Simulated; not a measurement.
## Run report: Al, nudged elastic band (part 1 of 3)

Al (slab, 25 atoms in the cell), computed with DFT PBE+D3(BJ), scalar-relativistic, plane waves, PAW, no spin polarisation.

The structure derives from an entry of the Crystallography Open Database. The input holds or restrains some coordinates. It belongs to a series of runs on one base structure; here: climbing-image band for a hop of Al. Figures and captions count atoms from 1; the log counts them from 0 in places.

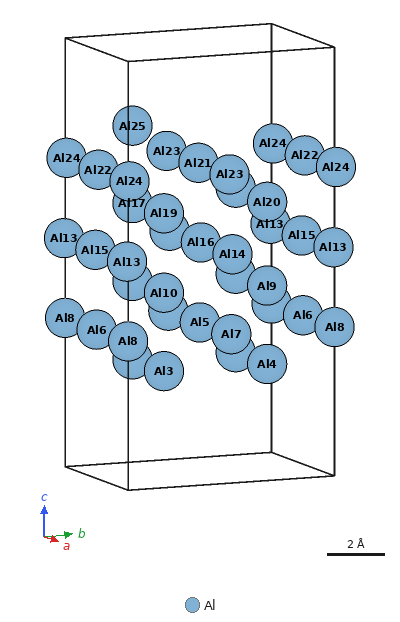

*The structure as given in the input (spheres-only view of the cell of the calculation, with the vacuum cut short, seen slightly off an axis; atoms are numbered from 1 in the order of the input). An atom can appear more than once, as a periodic image.*

The input
```yaml
crystal:
  lattice:
    - [5.6324246406, 0.0, 0.0]
    - [0.0, 7.9654513158, 0.0]
    - [0.0, 0.0, 26.0405308008]
  atoms:
    - { symbol: Al, position: [0.25, 0.25, 0.3264142373] }
    - { symbol: Al, position: [0.25, 0.75, 0.3264142373] }
    - { symbol: Al, position: [0.75, 0.25, 0.3264142373] }
    - { symbol: Al, position: [0.75, 0.75, 0.3264142373] }
    - { symbol: Al, position: [0.5, 0.5, 0.3804878724] }
    - { symbol: Al, position: [0.5, 0.0, 0.3804878724] }
    - { symbol: Al, position: [0.0, 0.5, 0.3804878724] }
    - { symbol: Al, position: [0.0, 0.0, 0.3804878724] }
    - { symbol: Al, position: [0.75, 0.75, 0.4345615075] }
    - { symbol: Al, position: [0.75, 0.25, 0.4345615075] }
    - { symbol: Al, position: [0.25, 0.75, 0.4345615075] }
    - { symbol: Al, position: [0.25, 0.25, 0.4345615075] }
    - { symbol: Al, position: [0.0014003718, -0.0056177475, 0.490591104] }
    - { symbol: Al, position: [0.0013624644, 0.5054675318, 0.4906349268] }
    - { symbol: Al, position: [0.4985499589, -0.0056211294, 0.4905892718] }
    - { symbol: Al, position: [0.4985899018, 0.5054675399, 0.4906275229] }
    - { symbol: Al, position: [0.250011174, 0.2498172675, 0.5418677536] }
    - { symbol: Al, position: [0.2500105507, 0.7501046665, 0.553213576] }
    - { symbol: Al, position: [0.750004761, 0.2499142482, 0.5440154286] }
    - { symbol: Al, position: [0.7499735994, 0.7501309972, 0.5499910361] }
    - { symbol: Al, position: [0.5025452385, 0.4922895933, 0.6008750028] }
    - { symbol: Al, position: [0.5025325256, 0.0077926699, 0.6008949376] }
    - { symbol: Al, position: [-0.0025331819, 0.4923604469, 0.6009051704] }
    - { symbol: Al, position: [-0.0025423132, 0.0077364609, 0.6009124461] }
    - { symbol: Al, position: [0.2500866806, 1.2500889791, 0.6486437055] }
basis:
  ecutwfc: 420
kpoints:
  mp_grid: { grid: [5, 4, 1] }
hamiltonian:
  xc: pbe
  dispersion: d3bj
scf:
  occupations: { method: gaussian, width: 0.1 }
output:
  forces: true
efield:
  axis: 3
  dipole_correction: true
  ramp_width: 0.04
neb:
  images: 5
  f_tol: 0.05
  max_iterations: 50
  order_check: false
  constraints: [{ sites: [0, 1, 2, 3, 4, 5, 6, 7, 8, 9, 10, 11] }]
  final_atoms:
    - { symbol: Al, position: [0.25, 0.25, 0.3264142373] }
    - { symbol: Al, position: [0.25, 0.75, 0.3264142373] }
    - { symbol: Al, position: [0.75, 0.25, 0.3264142373] }
    - { symbol: Al, position: [0.75, 0.75, 0.3264142373] }
    - { symbol: Al, position: [0.5, 0.5, 0.3804878724] }
    - { symbol: Al, position: [0.5, 0.0, 0.3804878724] }
    - { symbol: Al, position: [0.0, 0.5, 0.3804878724] }
    - { symbol: Al, position: [0.0, 0.0, 0.3804878724] }
    - { symbol: Al, position: [0.75, 0.75, 0.4345615075] }
    - { symbol: Al, position: [0.75, 0.25, 0.4345615075] }
    - { symbol: Al, position: [0.25, 0.75, 0.4345615075] }
    - { symbol: Al, position: [0.25, 0.25, 0.4345615075] }
    - { symbol: Al, position: [0.0014582093, 0.0053622097, 0.4905028933] }
    - { symbol: Al, position: [0.0014584807, 0.494637278, 0.4905029609] }
    - { symbol: Al, position: [0.4985416786, 0.0053616609, 0.4905029333] }
    - { symbol: Al, position: [0.4985414747, 0.4946378195, 0.4905029964] }
    - { symbol: Al, position: [0.2499988576, 0.2499996338, 0.5530748481] }
    - { symbol: Al, position: [0.2500003344, 0.7499992646, 0.5418261823] }
    - { symbol: Al, position: [0.7499998704, 0.2500012168, 0.549902298] }
    - { symbol: Al, position: [0.7499998011, 0.7499997261, 0.5442131043] }
    - { symbol: Al, position: [0.5025512958, 0.5076701454, 0.6009571252] }
    - { symbol: Al, position: [0.5025524563, -0.0076710982, 0.6009564547] }
    - { symbol: Al, position: [-0.0025488235, 0.5076709586, 0.6009569411] }
    - { symbol: Al, position: [-0.0025498316, -0.0076719068, 0.6009562472] }
    - { symbol: Al, position: [0.2500003526, 1.7500012981, 0.6486781562] }
```

Run on 4 threads of AMD EPYC (Zen 5), 32 GiB of memory available, shared host.

Run as:
```bash
dft run input.yaml --threads 4 --pin off --max-ram 10240MiB --backend cpu --events-out ev --progress --plain --runs-dir out
```

Log
```
Warning: neb: disabling space-group detection — the band's intermediate images generally break the endpoint symmetry, so no spatial operation reduces the k-mesh or symmetrises the density, except that a semilocal band can use its path's symmetry ahead of convergence; time reversal is kept, so that k and −k are solved as one point where they differ and the mesh holds both, and exact exchange and, on two spinor components, a DFT+U term hold to it where the run has them: on two components no moment then forms, and a state that bears one, which a typed moment (crystal.atoms[].spin; refused beside efield: under a hybrid functional) reaches, can lie lower, under hf by electronvolts; crystal.symmetry.detect: false (a key that needs symmetry detection or time reversal refuses this as the deck is read) with time_reversal: false beside it drops time reversal too
Engine: dft, x86_64-unknown-linux-gnu
Pseudopotentials: kind: paw
Pseudopotential: Al, paw, valence charge 3, recommended cutoff 420 eV (normal), Al.paw
Functional definition: PBE
  parameter kappa = 0.804
  parameter beta = 0.06672455060314922
  exchange = pbe_x(kappa = kappa, mu = beta*pi^2/3)
  correlation = pbe_c(beta = beta)
parallel-image band execution: 4 concurrent image workers
NEB image 0
Crystal: 25 atoms, lattice volume = 1168.303 Å³
Basis set: ecut = 420 eV, 22887 PW (Γ), exchange–correlation on 80×108×360 points (8 copies of the dense FFT grid, shifted against one another)
Bands: 63, of which v1, the nominal top of the filled ones, is band 38 counted from 1 (37 counted from 0)
Symmetry: 1 space group operations
k-points: 11 of 20 (time reversal used)
Non-local potential: Al, projectors of the file, l = 0: 2, l = 1: 2, l = 2: 1
PAW form: soft (Blöchl's): semilocal exchange-correlation on the pseudo side does not see the compensation charge
PAW one-centre angular grid: Al, 110 points (default); XC on 64 Gauss nodes
Initial density: superposition of atomic densities (neutral atoms: chi_scale 0, normalization atom), corrected by the library's trained network
Initial wavefunctions: pseudopotential atomic-orbital guess
Functional: x = pbe(κ = 0.804, μ = 0.2195149727645171), c = pbe(β = 0.06672455060314922)
SCF iter   1: F=—  HF=-13437.937247 eV  |F-HF|=—  |Δ(HF+E_count)|=         —  Δρ=1.28e-3  dr2=9.65e-2  ethr=1.77e-3  p=-0.005 e·Å  D=-8.30e-4 V/Å  ΔV_dip=0.02 eV  dr2_dipole=1.86e-2  V_vac-E_F(+/−)=4.01/3.99 eV  ⟨swp⟩=10.5  Hψ=4464  notcnv=0  defer=10
efield: sawtooth ramp at fractional position 0.9675 (set: `efield.ramp_position`, or a place that a band, a saddle search or an elastic batch's reference lends), width 0.0400; the density the first Hamiltonian is built on has a dipole p = -0.005 e·Å; the dipole correction subtracts the counter field D = -8.30e-4 V/Å, which shifts the + side's vacuum level by +0.02 eV against the − side's; the planar-averaged density in the ramp window peaks in size at 5.5e-6 e/Å³
preconditioner: auto → LDOS  [metal: Δε(μ)=0.033 eV  Ē_g=6.251 eV  σ=0.100 eV  W_gap=0.18  n_scr=108 (ndim 8)  ℏωp=9.4 eV  f_vac=0.529  D(μ)=14.08/eV (n_scr^D=72)  β→1.0]
SCF iter   2: F=—  HF=-13437.933737 eV  |F-HF|=—  |Δ(HF+E_count)|=   3.51e-3  Δρ=3.88e-4  dr2=3.71e-3  ethr=1.29e-4  p=-0.024 e·Å  D=-3.67e-3 V/Å  ΔV_dip=0.10 eV  dr2_dipole=1.73e-4  V_vac-E_F(+/−)=4.12/4.02 eV  ⟨swp⟩=2.7  Hψ=1233  notcnv=0  defer=32
SCF iter   3: F=—  HF=-13437.934512 eV  |F-HF|=—  |Δ(HF+E_count)|=   7.75e-4  Δρ=1.38e-4  dr2=9.28e-4  ethr=4.94e-6  p=-0.024 e·Å  D=-3.74e-3 V/Å  ΔV_dip=0.10 eV  dr2_dipole=6.04e-5  V_vac-E_F(+/−)=4.13/4.03 eV  ⟨swp⟩=2.0  Hψ=913  notcnv=0  defer=32
SCF iter   4: F=—  HF=-13437.934479 eV  |F-HF|=—  |Δ(HF+E_count)|=   3.25e-5  Δρ=3.34e-5  dr2=4.89e-5  ethr=1.24e-6  p=-0.025 e·Å  D=-3.94e-3 V/Å  ΔV_dip=0.10 eV  dr2_dipole=5.04e-7  V_vac-E_F(+/−)=4.13/4.03 eV  ⟨swp⟩=2.6  Hψ=1065  notcnv=0  defer=32
SCF iter   5: F=—  HF=-13437.934855 eV  |F-HF|=—  |Δ(HF+E_count)|=   3.76e-4  Δρ=9.27e-6  dr2=2.70e-6  ethr=6.53e-8  p=-0.026 e·Å  D=-3.95e-3 V/Å  ΔV_dip=0.10 eV  dr2_dipole=1.03e-7  V_vac-E_F(+/−)=4.13/4.03 eV  ⟨swp⟩=2.7  Hψ=1082  notcnv=0  defer=32
SCF iter   6: F=—  HF=-13437.934857 eV  |F-HF|=—  |Δ(HF+E_count)|=   1.52e-6  Δρ=2.92e-6  dr2=3.92e-7  ethr=3.59e-9  p=-0.025 e·Å  D=-3.95e-3 V/Å  ΔV_dip=0.10 eV  dr2_dipole=6.71e-8  V_vac-E_F(+/−)=4.13/4.03 eV  ⟨swp⟩=2.5  Hψ=1008  notcnv=0  defer=32
SCF iter   7: F=-13437.934857 eV  HF=-13437.934857 eV  |F-HF|=2.31e-8  |Δ(HF+E_count)|=   2.25e-7  Δρ=1.02e-6  dr2=5.25e-8  ethr=1.33e-10  p=-0.025 e·Å  D=-3.94e-3 V/Å  ΔV_dip=0.10 eV  dr2_dipole=6.61e-9  V_vac-E_F(+/−)=4.13/4.03 eV  ⟨swp⟩=5.1  Hψ=2399  notcnv=0
SCF 1 converged in 7 iterations: F = -13437.934857 eV  dr2 = 5.25e-8
  greatest PAW one-centre occupation: 0.498 electrons in one spin orbital (limit 2), on the Al atom at site 24 (counted from 0), in its partial waves of l = 0
NSCF: frozen V_eff on 11 k-points
NEB image 6
SCF iter   1: F=—  HF=-13437.937247 eV  |F-HF|=—  |Δ(HF+E_count)|=         —  Δρ=1.28e-3  dr2=9.83e-2  ethr=1.77e-3  p=-0.005 e·Å  D=-8.07e-4 V/Å  ΔV_dip=0.02 eV  dr2_dipole=1.89e-2  V_vac-E_F(+/−)=4.01/3.99 eV  ⟨swp⟩=10.6  Hψ=4469  notcnv=0  defer=11
efield: sawtooth ramp at fractional position 0.9675 (set: `efield.ramp_position`, or a place that a band, a saddle search or an elastic batch's reference lends), width 0.0400; the density the first Hamiltonian is built on has a dipole p = -0.005 e·Å; the dipole correction subtracts the counter field D = -8.07e-4 V/Å, which shifts the + side's vacuum level by +0.02 eV against the − side's; the planar-averaged density in the ramp window peaks in size at 5.5e-6 e/Å³
preconditioner: auto → LDOS  [metal: Δε(μ)=0.035 eV  Ē_g=6.250 eV  σ=0.100 eV  W_gap=0.19  n_scr=108 (ndim 8)  ℏωp=9.4 eV  f_vac=0.529  D(μ)=14.06/eV (n_scr^D=72)  β→1.0]
SCF iter   2: F=—  HF=-13437.933656 eV  |F-HF|=—  |Δ(HF+E_count)|=   3.59e-3  Δρ=3.87e-4  dr2=3.65e-3  ethr=1.31e-4  p=-0.024 e·Å  D=-3.64e-3 V/Å  ΔV_dip=0.09 eV  dr2_dipole=1.60e-4  V_vac-E_F(+/−)=4.12/4.02 eV  ⟨swp⟩=2.5  Hψ=1228  notcnv=0  defer=37
SCF iter   3: F=—  HF=-13437.934432 eV  |F-HF|=—  |Δ(HF+E_count)|=   7.76e-4  Δρ=1.36e-4  dr2=9.08e-4  ethr=4.86e-6  p=-0.024 e·Å  D=-3.71e-3 V/Å  ΔV_dip=0.10 eV  dr2_dipole=5.59e-5  V_vac-E_F(+/−)=4.13/4.03 eV  ⟨swp⟩=2.0  Hψ=912  notcnv=0  defer=37
SCF iter   4: F=—  HF=-13437.934399 eV  |F-HF|=—  |Δ(HF+E_count)|=   3.28e-5  Δρ=3.33e-5  dr2=4.83e-5  ethr=1.21e-6  p=-0.025 e·Å  D=-3.90e-3 V/Å  ΔV_dip=0.10 eV  dr2_dipole=3.86e-7  V_vac-E_F(+/−)=4.13/4.03 eV  ⟨swp⟩=2.6  Hψ=1071  notcnv=0  defer=37
SCF iter   5: F=—  HF=-13437.934781 eV  |F-HF|=—  |Δ(HF+E_count)|=   3.82e-4  Δρ=9.21e-6  dr2=2.72e-6  ethr=6.44e-8  p=-0.025 e·Å  D=-3.90e-3 V/Å  ΔV_dip=0.10 eV  dr2_dipole=1.29e-7  V_vac-E_F(+/−)=4.13/4.03 eV  ⟨swp⟩=2.7  Hψ=1090  notcnv=0  defer=37
SCF iter   6: F=—  HF=-13437.934782 eV  |F-HF|=—  |Δ(HF+E_count)|=   1.51e-6  Δρ=2.86e-6  dr2=3.87e-7  ethr=3.63e-9  p=-0.025 e·Å  D=-3.90e-3 V/Å  ΔV_dip=0.10 eV  dr2_dipole=7.05e-8  V_vac-E_F(+/−)=4.13/4.03 eV  ⟨swp⟩=2.5  Hψ=1036  notcnv=0  defer=37
SCF iter   7: F=-13437.934782 eV  HF=-13437.934782 eV  |F-HF|=2.28e-8  |Δ(HF+E_count)|=   2.13e-7  Δρ=1.02e-6  dr2=5.16e-8  ethr=1.33e-10  p=-0.025 e·Å  D=-3.89e-3 V/Å  ΔV_dip=0.10 eV  dr2_dipole=6.48e-9  V_vac-E_F(+/−)=4.13/4.03 eV  ⟨swp⟩=5.1  Hψ=2393  notcnv=0
SCF 2 converged in 7 iterations: F = -13437.934782 eV  dr2 = 5.16e-8
[... from here on the iterations of each SCF are left out, up to the last one ...]
NSCF: frozen V_eff on 11 k-points
NEB end point (image 0): max|allowed force component| = 6.917e-3 eV/Å (the criterion of neb.relax_end_points is 1.000e-2)
NEB end point (image 6): max|allowed force component| = 1.523e-2 eV/Å (the criterion of neb.relax_end_points is 1.000e-2)
NEB image 1
efield: sawtooth ramp at fractional position 0.9675 (set: `efield.ramp_position`, or a place that a band, a saddle search or an elastic batch's reference lends), width 0.0400; the density the first Hamiltonian is built on has a dipole p = -0.017 e·Å; the dipole correction subtracts the counter field D = -2.65e-3 V/Å, which shifts the + side's vacuum level by +0.07 eV against the − side's; the planar-averaged density in the ramp window peaks in size at 5.6e-6 e/Å³
preconditioner: auto → LDOS  [metal: Δε(μ)=0.057 eV  Ē_g=6.256 eV  σ=0.100 eV  W_gap=0.31  n_scr=108 (ndim 8)  ℏωp=9.4 eV  f_vac=0.530  D(μ)=13.90/eV (n_scr^D=68)  β→1.0]
SCF 3 converged in 7 iterations: F = -13436.939393 eV  dr2 = 5.65e-8
NEB image 2
efield: sawtooth ramp at fractional position 0.9675 (set: `efield.ramp_position`, or a place that a band, a saddle search or an elastic batch's reference lends), width 0.0400; the density the first Hamiltonian is built on has a dipole p = -0.031 e·Å; the dipole correction subtracts the counter field D = -4.85e-3 V/Å, which shifts the + side's vacuum level by +0.13 eV against the − side's; the planar-averaged density in the ramp window peaks in size at 5.5e-6 e/Å³
preconditioner: auto → LDOS  [metal: Δε(μ)=0.030 eV  Ē_g=6.267 eV  σ=0.100 eV  W_gap=0.17  n_scr=108 (ndim 8)  ℏωp=9.4 eV  f_vac=0.530  D(μ)=11.00/eV (n_scr^D=38)  β→1.0]
SCF 4 converged in 7 iterations: F = -13434.069465 eV  dr2 = 9.98e-8
NEB image 3
efield: sawtooth ramp at fractional position 0.9675 (set: `efield.ramp_position`, or a place that a band, a saddle search or an elastic batch's reference lends), width 0.0400; the density the first Hamiltonian is built on has a dipole p = -0.035 e·Å; the dipole correction subtracts the counter field D = -5.48e-3 V/Å, which shifts the + side's vacuum level by +0.14 eV against the − side's; the planar-averaged density in the ramp window peaks in size at 5.4e-6 e/Å³
preconditioner: auto → LDOS  [metal: Δε(μ)=0.034 eV  Ē_g=6.276 eV  σ=0.100 eV  W_gap=0.18  n_scr=108 (ndim 8)  ℏωp=9.4 eV  f_vac=0.530  D(μ)=11.13/eV (n_scr^D=38)  β→1.0]
SCF 5 converged in 7 iterations: F = -13432.083647 eV  dr2 = 8.88e-8
NEB image 4
efield: sawtooth ramp at fractional position 0.9675 (set: `efield.ramp_position`, or a place that a band, a saddle search or an elastic batch's reference lends), width 0.0400; the density the first Hamiltonian is built on has a dipole p = -0.031 e·Å; the dipole correction subtracts the counter field D = -4.85e-3 V/Å, which shifts the + side's vacuum level by +0.13 eV against the − side's; the planar-averaged density in the ramp window peaks in size at 5.5e-6 e/Å³
SCF 6 converged in 7 iterations: F = -13434.070991 eV  dr2 = 9.76e-8
```

Run time: the PBE+D3(BJ) path search behind this (25 atoms in its input) took 4.2 min (wall time) on 4 threads of AMD EPYC 9R45 (Zen 5). The machine was shared, and the program was a development build.
